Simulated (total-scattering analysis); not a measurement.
# Simulated diffraction from liquid tetrahydrofuran

The sample is liquid tetrahydrofuran at 300 K, 702 atoms in a periodic box. The method: classical molecular dynamics, MMFF94 bonds, angles, torsions, charges and radii (Halgren, J. Comput. Chem. 17, 490 (1996)) in harmonic and 12-6 forms. The density is 0.89 g/cm³, the mean pressure 0.1 GPa at fixed volume. All curves are averages over 8.0 ps.

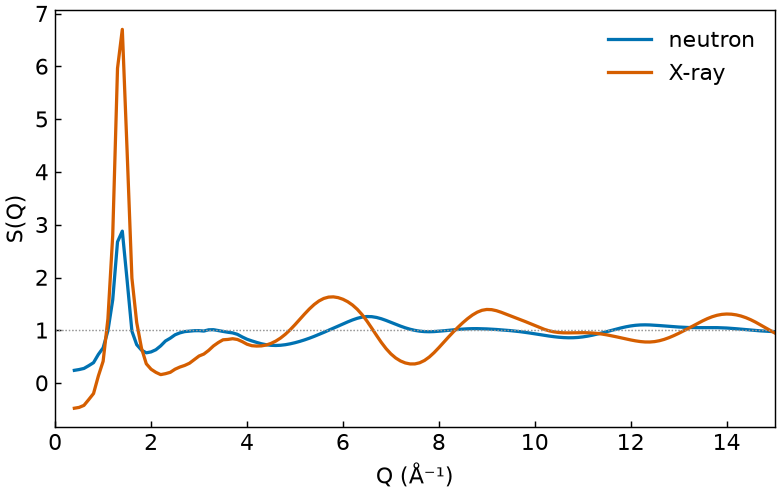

The X-ray curve is highest at Q = 1.37 Å⁻¹ (S ≈ 6.9), the neutron curve at 1.36 Å⁻¹ (S ≈ 3.0). The two differ because they weigh the pairs of atoms differently: C–C counts for 36 % with X-rays (at Q = 0, by the numbers of electrons) and 10 % with neutrons, H–H for 4 % and 39 %. For neutrons all hydrogen is taken as deuterium. The first clear peak of the X-ray curve, at 1.37 Å⁻¹, stands for a repeat length of 2π/Q = 4.59 Å. S(Q) may fall below zero in this (Faber–Ziman) form, because a smooth part from the difference between the atoms, ⟨f²⟩ − ⟨f⟩², is taken off first.

Run time: 2.3 min on 1 thread of Arm Neoverse V1, shared host (LAMMPS, dynamics of 48300 steps in all, H8C4O, 702 atoms).

[The MMFF94 radii named for the starting cell were scaled by 0.96; in molecules described by MMFF94, hydrogen bound to N, O or S took a small fixed 12-6 site in their place.]
